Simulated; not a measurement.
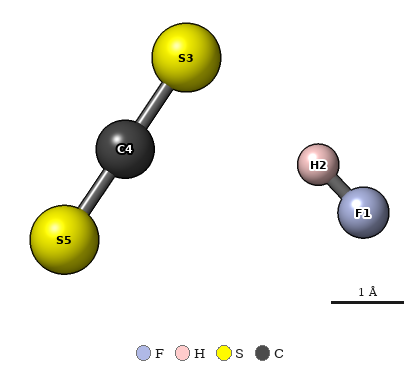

*The starting structure (ball-and-stick view, seen on its broad side; atoms are numbered from 1 in the order of the input).*

**Run report: CHFS$_{2}$, molecular dynamics (part 1 of 2)**

The run: molecular dynamics of CHFS$_{2}$, SMILES F.S=C=S. Method and program: RKS PBE0-D4/def2-SVP.

Figures and captions count atoms from 1; the log counts them from 0 in places.

### Log
```
Functional definition: PBE0
  name "PBE0"
  cite "Adamo & Barone, J. Chem. Phys. 110, 6158 (1999) doi:10.1063/1.478522"
  cite "Perdew, Burke & Ernzerhof, Phys. Rev. Lett. 77, 3865 (1996) doi:10.1103/PhysRevLett.77.3865"
  parent pbe
  parameter a = 0.25
  parameter kappa = 0.804
  parameter beta = 0.06672455060314922
  exchange = (1 - a)*pbe_x(kappa = kappa, mu = beta*pi^2/3) + a*exact_x
  correlation = pbe_c(beta = beta)
700 factors; integrals over basis functions are off by at most 3.3e-4 eV
mean field evaluation 1: about -25417.2502 eV, gradient 3.5e1 eV
mean field evaluation 2: about -25414.0096 eV, gradient 5.2e1 eV
mean field evaluation 4: about -25419.4915 eV, gradient 9.9e-1 eV
mean field evaluation 8: about -25419.5143 eV, gradient 1.9e-2 eV
mean field -25419.51434075 eV, -934.1499220570 hartree, gradient 3.8e-5 eV, S^2 0.000000; 0 other end points of the search recorded, 0 dependent functions left out
the calculation of the forces begins
reference -25419.51435369 eV, -934.1499225325 hartree; 24, 24 occupied and 45, 45 virtual orbitals, 700 factors
md step     0: t =     0.00 fs  T =   300.0 K  F+E_penalty+E_count = -25419.60569614 eV  E_kin = 0.116334 eV  conserved = -25419.48936214 eV  (25 SCF iters)
these checks for a lower state are left out or cut short: starts, cluster_reference, orbital_swaps, neighbouring_geometries, increment
700 factors; integrals over basis functions are off by at most 3.0e-4 eV
mean field evaluation 16: about -25419.4548 eV, gradient 2.5e0 eV
mean field -25419.48968961 eV, -934.1490161443 hartree, gradient 8.2e-6 eV, S^2 0.000000; 0 other end points of the search recorded, 0 dependent functions left out
the calculation of the forces begins
reference -25419.48970248 eV, -934.1490166173 hartree; 24, 24 occupied and 45, 45 virtual orbitals, 700 factors
md step     1: t =     1.00 fs  T =   244.3 K  F+E_penalty+E_count = -25419.58090067 eV  E_kin = 0.094739 eV  conserved = -25419.48616174 eV  (32 SCF iters, 3 dispersion substeps)
[... from here on the SCF iterations and repeated set-up lines of each step are left out, up to the last step ...]
md step     2: t =     2.00 fs  T =   181.3 K  F+E_penalty+E_count = -25419.55166791 eV  E_kin = 0.070304 eV  conserved = -25419.48136400 eV  (31 SCF iters, 3 dispersion substeps)
md step     3: t =     3.00 fs  T =   232.7 K  F+E_penalty+E_count = -25419.57728344 eV  E_kin = 0.090247 eV  conserved = -25419.48703606 eV  (32 SCF iters, 3 dispersion substeps)
md step     4: t =     4.00 fs  T =   255.1 K  F+E_penalty+E_count = -25419.58750344 eV  E_kin = 0.098936 eV  conserved = -25419.48856759 eV  (33 SCF iters, 3 dispersion substeps)
md step     5: t =     5.00 fs  T =   181.8 K  F+E_penalty+E_count = -25419.55491182 eV  E_kin = 0.070486 eV  conserved = -25419.48442555 eV  (33 SCF iters, 3 dispersion substeps)
md step     6: t =     6.00 fs  T =   137.6 K  F+E_penalty+E_count = -25419.53573654 eV  E_kin = 0.053358 eV  conserved = -25419.48237808 eV  (32 SCF iters, 3 dispersion substeps)
md step     7: t =     7.00 fs  T =   196.3 K  F+E_penalty+E_count = -25419.56092717 eV  E_kin = 0.076113 eV  conserved = -25419.48481375 eV  (32 SCF iters, 3 dispersion substeps)
md step     8: t =     8.00 fs  T =   269.6 K  F+E_penalty+E_count = -25419.59357904 eV  E_kin = 0.104540 eV  conserved = -25419.48903879 eV  (32 SCF iters, 3 dispersion substeps)
md step     9: t =     9.00 fs  T =   232.5 K  F+E_penalty+E_count = -25419.57707176 eV  E_kin = 0.090150 eV  conserved = -25419.48692144 eV  (32 SCF iters, 3 dispersion substeps)
md step    10: t =    10.00 fs  T =   168.4 K  F+E_penalty+E_count = -25419.54668627 eV  E_kin = 0.065305 eV  conserved = -25419.48138137 eV  (32 SCF iters, 3 dispersion substeps)
md step    11: t =    11.00 fs  T =   216.9 K  F+E_penalty+E_count = -25419.57079807 eV  E_kin = 0.084112 eV  conserved = -25419.48668567 eV  (32 SCF iters, 3 dispersion substeps)
md step    12: t =    12.00 fs  T =   244.8 K  F+E_penalty+E_count = -25419.58406253 eV  E_kin = 0.094922 eV  conserved = -25419.48914018 eV  (32 SCF iters, 3 dispersion substeps)
md step    13: t =    13.00 fs  T =   160.7 K  F+E_penalty+E_count = -25419.54720600 eV  E_kin = 0.062323 eV  conserved = -25419.48488264 eV  (32 SCF iters, 3 dispersion substeps)
md step    14: t =    14.00 fs  T =    89.4 K  F+E_penalty+E_count = -25419.51696480 eV  E_kin = 0.034677 eV  conserved = -25419.48228734 eV  (32 SCF iters, 3 dispersion substeps)
md step    15: t =    15.00 fs  T =   123.4 K  F+E_penalty+E_count = -25419.53230040 eV  E_kin = 0.047845 eV  conserved = -25419.48445525 eV  (26 SCF iters, 3 dispersion substeps)
md step    16: t =    16.00 fs  T =   185.0 K  F+E_penalty+E_count = -25419.56054656 eV  E_kin = 0.071752 eV  conserved = -25419.48879482 eV  (32 SCF iters, 3 dispersion substeps)
md step    17: t =    17.00 fs  T =   146.6 K  F+E_penalty+E_count = -25419.54364527 eV  E_kin = 0.056833 eV  conserved = -25419.48681209 eV  (32 SCF iters, 3 dispersion substeps)
md step    18: t =    18.00 fs  T =    89.1 K  F+E_penalty+E_count = -25419.51561575 eV  E_kin = 0.034558 eV  conserved = -25419.48105806 eV  (32 SCF iters, 3 dispersion substeps)
md step    19: t =    19.00 fs  T =   156.9 K  F+E_penalty+E_count = -25419.54740239 eV  E_kin = 0.060847 eV  conserved = -25419.48655547 eV  (32 SCF iters, 3 dispersion substeps)
md step    20: t =    20.00 fs  T =   210.7 K  F+E_penalty+E_count = -25419.57098538 eV  E_kin = 0.081697 eV  conserved = -25419.48928851 eV  (32 SCF iters, 3 dispersion substeps)
md step    21: t =    21.00 fs  T =   148.3 K  F+E_penalty+E_count = -25419.54256698 eV  E_kin = 0.057500 eV  conserved = -25419.48506720 eV  (32 SCF iters, 3 dispersion substeps)
md step    22: t =    22.00 fs  T =    90.8 K  F+E_penalty+E_count = -25419.51773196 eV  E_kin = 0.035217 eV  conserved = -25419.48251521 eV  (32 SCF iters, 3 dispersion substeps)
md step    23: t =    23.00 fs  T =   128.8 K  F+E_penalty+E_count = -25419.53469929 eV  E_kin = 0.049946 eV  conserved = -25419.48475363 eV  (32 SCF iters, 3 dispersion substeps)
md step    24: t =    24.00 fs  T =   182.9 K  F+E_penalty+E_count = -25419.55992282 eV  E_kin = 0.070909 eV  conserved = -25419.48901429 eV  (32 SCF iters, 3 dispersion substeps)
md step    25: t =    25.00 fs  T =   130.0 K  F+E_penalty+E_count = -25419.53708241 eV  E_kin = 0.050414 eV  conserved = -25419.48666809 eV  (32 SCF iters, 3 dispersion substeps)
md step    26: t =    26.00 fs  T =    64.1 K  F+E_penalty+E_count = -25419.50568554 eV  E_kin = 0.024840 eV  conserved = -25419.48084516 eV  (32 SCF iters, 3 dispersion substeps)
md step    27: t =    27.00 fs  T =   132.7 K  F+E_penalty+E_count = -25419.53799394 eV  E_kin = 0.051476 eV  conserved = -25419.48651795 eV  (32 SCF iters, 3 dispersion substeps)
md step    28: t =    28.00 fs  T =   192.5 K  F+E_penalty+E_count = -25419.56373179 eV  E_kin = 0.074656 eV  conserved = -25419.48907557 eV  (31 SCF iters, 3 dispersion substeps)
md step    29: t =    29.00 fs  T =   144.2 K  F+E_penalty+E_count = -25419.54076887 eV  E_kin = 0.055936 eV  conserved = -25419.48483336 eV  (31 SCF iters, 3 dispersion substeps)
md step    30: t =    30.00 fs  T =   109.1 K  F+E_penalty+E_count = -25419.52484544 eV  E_kin = 0.042309 eV  conserved = -25419.48253609 eV  (32 SCF iters, 3 dispersion substeps)
md step    31: t =    31.00 fs  T =   167.6 K  F+E_penalty+E_count = -25419.55017669 eV  E_kin = 0.065008 eV  conserved = -25419.48516863 eV  (32 SCF iters, 3 dispersion substeps)
md step    32: t =    32.00 fs  T =   226.7 K  F+E_penalty+E_count = -25419.57744297 eV  E_kin = 0.087928 eV  conserved = -25419.48951487 eV  (26 SCF iters, 3 dispersion substeps)
md step    33: t =    33.00 fs  T =   163.8 K  F+E_penalty+E_count = -25419.55006711 eV  E_kin = 0.063517 eV  conserved = -25419.48655034 eV  (32 SCF iters, 3 dispersion substeps)
md step    34: t =    34.00 fs  T =    89.5 K  F+E_penalty+E_count = -25419.51570437 eV  E_kin = 0.034709 eV  conserved = -25419.48099542 eV  (32 SCF iters, 3 dispersion substeps)
md step    35: t =    35.00 fs  T =   144.7 K  F+E_penalty+E_count = -25419.54321058 eV  E_kin = 0.056124 eV  conserved = -25419.48708694 eV  (32 SCF iters, 3 dispersion substeps)
md step    36: t =    36.00 fs  T =   176.3 K  F+E_penalty+E_count = -25419.55715852 eV  E_kin = 0.068353 eV  conserved = -25419.48880523 eV  (31 SCF iters, 3 dispersion substeps)
md step    37: t =    37.00 fs  T =   107.9 K  F+E_penalty+E_count = -25419.52606962 eV  E_kin = 0.041840 eV  conserved = -25419.48423008 eV  (31 SCF iters, 3 dispersion substeps)
md step    38: t =    38.00 fs  T =    74.5 K  F+E_penalty+E_count = -25419.51114659 eV  E_kin = 0.028882 eV  conserved = -25419.48226506 eV  (33 SCF iters, 3 dispersion substeps)
md step    39: t =    39.00 fs  T =   145.3 K  F+E_penalty+E_count = -25419.54173535 eV  E_kin = 0.056326 eV  conserved = -25419.48540889 eV  (32 SCF iters, 3 dispersion substeps)
md step    40: t =    40.00 fs  T =   210.2 K  F+E_penalty+E_count = -25419.57118791 eV  E_kin = 0.081514 eV  conserved = -25419.48967366 eV  (31 SCF iters, 3 dispersion substeps)
md step    41: t =    41.00 fs  T =   152.4 K  F+E_penalty+E_count = -25419.54503481 eV  E_kin = 0.059098 eV  conserved = -25419.48593658 eV  (31 SCF iters, 3 dispersion substeps)
md step    42: t =    42.00 fs  T =    98.9 K  F+E_penalty+E_count = -25419.51971535 eV  E_kin = 0.038340 eV  conserved = -25419.48137566 eV  (32 SCF iters, 3 dispersion substeps)
md step    43: t =    43.00 fs  T =   163.0 K  F+E_penalty+E_count = -25419.55114450 eV  E_kin = 0.063197 eV  conserved = -25419.48794727 eV  (32 SCF iters, 3 dispersion substeps)
md step    44: t =    44.00 fs  T =   175.9 K  F+E_penalty+E_count = -25419.55684877 eV  E_kin = 0.068201 eV  conserved = -25419.48864784 eV  (32 SCF iters, 3 dispersion substeps)
md step    45: t =    45.00 fs  T =    89.5 K  F+E_penalty+E_count = -25419.51856335 eV  E_kin = 0.034691 eV  conserved = -25419.48387224 eV  (32 SCF iters, 3 dispersion substeps)
md step    46: t =    46.00 fs  T =    50.0 K  F+E_penalty+E_count = -25419.50161339 eV  E_kin = 0.019397 eV  conserved = -25419.48221657 eV  (33 SCF iters, 3 dispersion substeps)
md step    47: t =    47.00 fs  T =   116.8 K  F+E_penalty+E_count = -25419.53090749 eV  E_kin = 0.045294 eV  conserved = -25419.48561321 eV  (32 SCF iters, 3 dispersion substeps)
md step    48: t =    48.00 fs  T =   172.7 K  F+E_penalty+E_count = -25419.55645515 eV  E_kin = 0.066956 eV  conserved = -25419.48949882 eV  (32 SCF iters, 3 dispersion substeps)
md step    49: t =    49.00 fs  T =   116.5 K  F+E_penalty+E_count = -25419.53021340 eV  E_kin = 0.045174 eV  conserved = -25419.48503917 eV  (26 SCF iters, 3 dispersion substeps)
md step    50: t =    50.00 fs  T =    90.5 K  F+E_penalty+E_count = -25419.51670953 eV  E_kin = 0.035075 eV  conserved = -25419.48163461 eV  (33 SCF iters, 3 dispersion substeps)
md step    51: t =    51.00 fs  T =   176.2 K  F+E_penalty+E_count = -25419.55692284 eV  E_kin = 0.068332 eV  conserved = -25419.48859116 eV  (32 SCF iters, 3 dispersion substeps)
md step    52: t =    52.00 fs  T =   189.3 K  F+E_penalty+E_count = -25419.56194486 eV  E_kin = 0.073394 eV  conserved = -25419.48855096 eV  (32 SCF iters, 3 dispersion substeps)
md step    53: t =    53.00 fs  T =   101.6 K  F+E_penalty+E_count = -25419.52318863 eV  E_kin = 0.039389 eV  conserved = -25419.48379964 eV  (32 SCF iters, 3 dispersion substeps)
md step    54: t =    54.00 fs  T =    62.1 K  F+E_penalty+E_count = -25419.50660561 eV  E_kin = 0.024084 eV  conserved = -25419.48252161 eV  (33 SCF iters, 3 dispersion substeps)
md step    55: t =    55.00 fs  T =   117.0 K  F+E_penalty+E_count = -25419.53150519 eV  E_kin = 0.045387 eV  conserved = -25419.48611784 eV  (32 SCF iters, 3 dispersion substeps)
md step    56: t =    56.00 fs  T =   144.7 K  F+E_penalty+E_count = -25419.54549234 eV  E_kin = 0.056106 eV  conserved = -25419.48938597 eV  (32 SCF iters, 3 dispersion substeps)
md step    57: t =    57.00 fs  T =    67.9 K  F+E_penalty+E_count = -25419.51037550 eV  E_kin = 0.026348 eV  conserved = -25419.48402747 eV  (32 SCF iters, 3 dispersion substeps)
md step    58: t =    58.00 fs  T =    49.9 K  F+E_penalty+E_count = -25419.50112527 eV  E_kin = 0.019363 eV  conserved = -25419.48176226 eV  (33 SCF iters, 3 dispersion substeps)
md step    59: t =    59.00 fs  T =   144.8 K  F+E_penalty+E_count = -25419.54491670 eV  E_kin = 0.056133 eV  conserved = -25419.48878337 eV  (32 SCF iters, 3 dispersion substeps)
md step    60: t =    60.00 fs  T =   161.5 K  F+E_penalty+E_count = -25419.55065516 eV  E_kin = 0.062631 eV  conserved = -25419.48802425 eV  (32 SCF iters, 3 dispersion substeps)
md step    61: t =    61.00 fs  T =    92.6 K  F+E_penalty+E_count = -25419.51945464 eV  E_kin = 0.035901 eV  conserved = -25419.48355369 eV  (32 SCF iters, 3 dispersion substeps)
md step    62: t =    62.00 fs  T =    80.4 K  F+E_penalty+E_count = -25419.51406153 eV  E_kin = 0.031179 eV  conserved = -25419.48288290 eV  (33 SCF iters, 3 dispersion substeps)
md step    63: t =    63.00 fs  T =   149.4 K  F+E_penalty+E_count = -25419.54467070 eV  E_kin = 0.057924 eV  conserved = -25419.48674716 eV  (32 SCF iters, 3 dispersion substeps)
md step    64: t =    64.00 fs  T =   169.7 K  F+E_penalty+E_count = -25419.55523855 eV  E_kin = 0.065789 eV  conserved = -25419.48944937 eV  (31 SCF iters, 3 dispersion substeps)
md step    65: t =    65.00 fs  T =    83.2 K  F+E_penalty+E_count = -25419.51582604 eV  E_kin = 0.032277 eV  conserved = -25419.48354942 eV  (31 SCF iters, 3 dispersion substeps)
md step    66: t =    66.00 fs  T =    64.8 K  F+E_penalty+E_count = -25419.50724963 eV  E_kin = 0.025127 eV  conserved = -25419.48212287 eV  (27 SCF iters, 3 dispersion substeps)
md step    67: t =    67.00 fs  T =   150.3 K  F+E_penalty+E_count = -25419.54705500 eV  E_kin = 0.058289 eV  conserved = -25419.48876586 eV  (32 SCF iters, 3 dispersion substeps)
md step    68: t =    68.00 fs  T =   157.2 K  F+E_penalty+E_count = -25419.54842057 eV  E_kin = 0.060972 eV  conserved = -25419.48744895 eV  (31 SCF iters, 3 dispersion substeps)
md step    69: t =    69.00 fs  T =    97.4 K  F+E_penalty+E_count = -25419.52094960 eV  E_kin = 0.037763 eV  conserved = -25419.48318704 eV  (32 SCF iters, 3 dispersion substeps)
md step    70: t =    70.00 fs  T =   109.1 K  F+E_penalty+E_count = -25419.52517643 eV  E_kin = 0.042301 eV  conserved = -25419.48287584 eV  (32 SCF iters, 3 dispersion substeps)
md step    71: t =    71.00 fs  T =   203.4 K  F+E_penalty+E_count = -25419.56581881 eV  E_kin = 0.078886 eV  conserved = -25419.48693266 eV  (32 SCF iters, 3 dispersion substeps)
md step    72: t =    72.00 fs  T =   243.2 K  F+E_penalty+E_count = -25419.58385452 eV  E_kin = 0.094315 eV  conserved = -25419.48953914 eV  (32 SCF iters, 3 dispersion substeps)
md step    73: t =    73.00 fs  T =   171.8 K  F+E_penalty+E_count = -25419.55026716 eV  E_kin = 0.066626 eV  conserved = -25419.48364098 eV  (32 SCF iters, 3 dispersion substeps)
md step    74: t =    74.00 fs  T =   160.2 K  F+E_penalty+E_count = -25419.54473599 eV  E_kin = 0.062117 eV  conserved = -25419.48261883 eV  (32 SCF iters, 3 dispersion substeps)
md step    75: t =    75.00 fs  T =   234.1 K  F+E_penalty+E_count = -25419.57982629 eV  E_kin = 0.090797 eV  conserved = -25419.48902964 eV  (32 SCF iters, 3 dispersion substeps)
md step    76: t =    76.00 fs  T =   218.0 K  F+E_penalty+E_count = -25419.57191314 eV  E_kin = 0.084533 eV  conserved = -25419.48738009 eV  (32 SCF iters, 3 dispersion substeps)
md step    77: t =    77.00 fs  T =   136.8 K  F+E_penalty+E_count = -25419.53608364 eV  E_kin = 0.053043 eV  conserved = -25419.48304042 eV  (32 SCF iters, 3 dispersion substeps)
md step    78: t =    78.00 fs  T =   133.7 K  F+E_penalty+E_count = -25419.53457563 eV  E_kin = 0.051852 eV  conserved = -25419.48272326 eV  (32 SCF iters, 3 dispersion substeps)
md step    79: t =    79.00 fs  T =   220.5 K  F+E_penalty+E_count = -25419.57227037 eV  E_kin = 0.085519 eV  conserved = -25419.48675097 eV  (32 SCF iters, 3 dispersion substeps)
these checks for a lower state are left out or cut short: starts, cluster_reference, orbital_swaps, neighbouring_geometries, increment
700 factors; integrals over basis functions are off by at most 3.3e-4 eV
mean field -25419.50110463 eV, -934.1494356386 hartree, gradient 8.5e-6 eV, S^2 0.000000; 0 other end points of the search recorded, 0 dependent functions left out
the calculation of the forces begins
reference -25419.50111816 eV, -934.1494361357 hartree; 24, 24 occupied and 45, 45 virtual orbitals, 700 factors
700 factors; integrals over basis functions are off by at most 3.3e-4 eV
mean field evaluation 640: about -25419.5011 eV, gradient 8.5e-6 eV
mean field -25419.50110463 eV, -934.1494356386 hartree, gradient 8.5e-6 eV, S^2 0.000000; 1 other end points of the search recorded, 0 dependent functions left out
the calculation of the forces begins
reference -25419.50111816 eV, -934.1494361357 hartree; 24, 24 occupied and 45, 45 virtual orbitals, 700 factors
md step    80: t =    80.00 fs  T =   261.0 K  F+E_penalty+E_count = -25419.59051319 eV  E_kin = 0.101214 eV  conserved = -25419.48929966 eV  (26 SCF iters, 3 dispersion substeps)
```

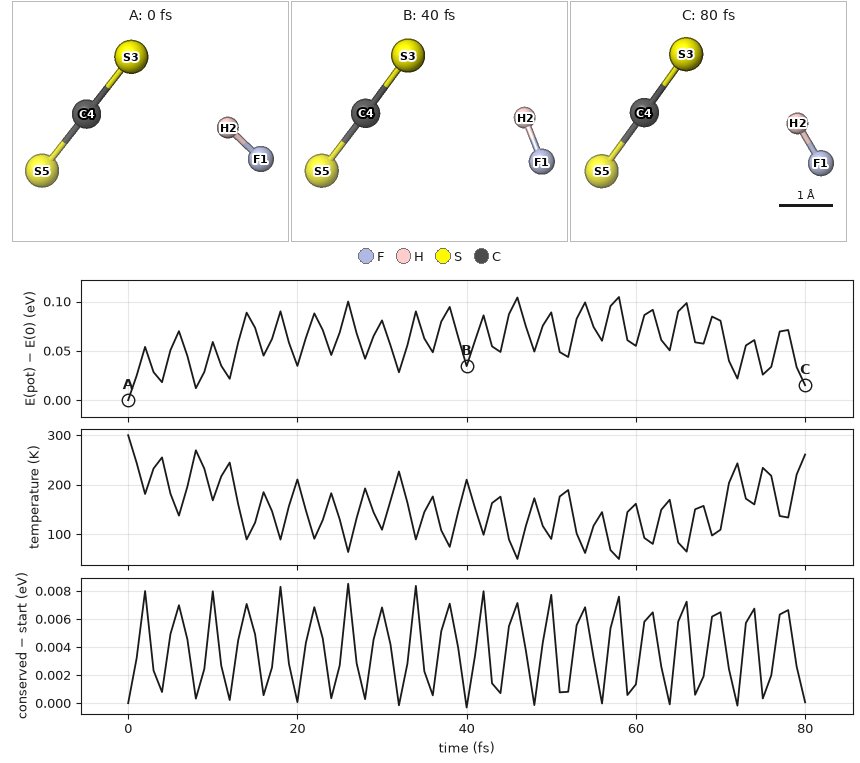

*Frames of the molecular dynamics (ball-and-stick, seen at a tilt) above the curves, on which the letters mark them.*

The trajectory kept here has 81 frames over 80 fs. The temperature starts at 300 K, ranges from 50 to 300 K and averages 141 K over the second half. The potential energy ends 0.015 eV above its first value. The conserved quantity stays within 0.0088 eV. After an unweighted best fit of the last frame on the first, the root-mean-square displacement is 0.12 Å, and H2 has moved furthest (0.20 Å).

```
Total energy: -25419.59052672 eV, -934.1527218396 hartree
Atom 0 at    -0.059222    -0.292447    -2.282849 Å, force    -0.032644    -0.359735    -0.293144 eV/Å
Atom 1 at    -0.021646     0.389355    -1.674368 Å, force     0.044418     0.377353     0.370965 eV/Å
Atom 2 at     0.424588     1.384894     0.726183 Å, force     0.235249     0.764036    -0.331276 eV/Å
Atom 3 at    -0.015233    -0.005060     1.240086 Å, force    -0.381519    -1.195858     0.413849 eV/Å
Atom 4 at    -0.458733    -1.403916     1.770173 Å, force     0.134496     0.414203    -0.160393 eV/Å
Dipole moment:     0.002034     0.214165     0.367317 e Å
```

### Trajectory as extended XYZ (Å, eV, eV/Å), 36 of the 81 frames kept, from step=0 to step=80
```
5
Properties=species:S:1:pos:R:3:forces:R:3 step=0 time_fs=0.0 energy=-25419.60570 temperature=300.0
F    -0.0385   -0.2092   -2.2255    0.0107   0.0391   0.1248
H     0.1109    0.2985   -1.4646   -0.0095  -0.0355  -0.1342
S     0.4122    1.3452    0.6588    0.1188   0.3753  -0.1278
C    -0.0257   -0.0349    1.2309    0.0178   0.0550  -0.0522
S    -0.4588   -1.3995    1.8004   -0.1378  -0.4340   0.1895
5
Properties=species:S:1:pos:R:3:forces:R:3 step=2 time_fs=2.0 energy=-25419.55167 temperature=181.3
F    -0.0372   -0.2110   -2.2273   -0.3006  -1.4945  -2.0972
H     0.0603    0.2902   -1.5032    0.3033   1.4970   2.0959
S     0.4152    1.3487    0.6590   -0.0979  -0.1980   0.1318
C    -0.0350   -0.0386    1.2399    0.4008   1.0829  -0.5264
S    -0.4576   -1.4003    1.7991   -0.3056  -0.8874   0.3960
```

Run time: the run behind this (5 atoms in its input) needed 78 s (wall time) on 2 threads (processor not recorded). Launch command: `dft run in.yaml --threads 2 --pin off --events-out ev --progress --plain --max-ram 5222MiB`. The program was a development build.
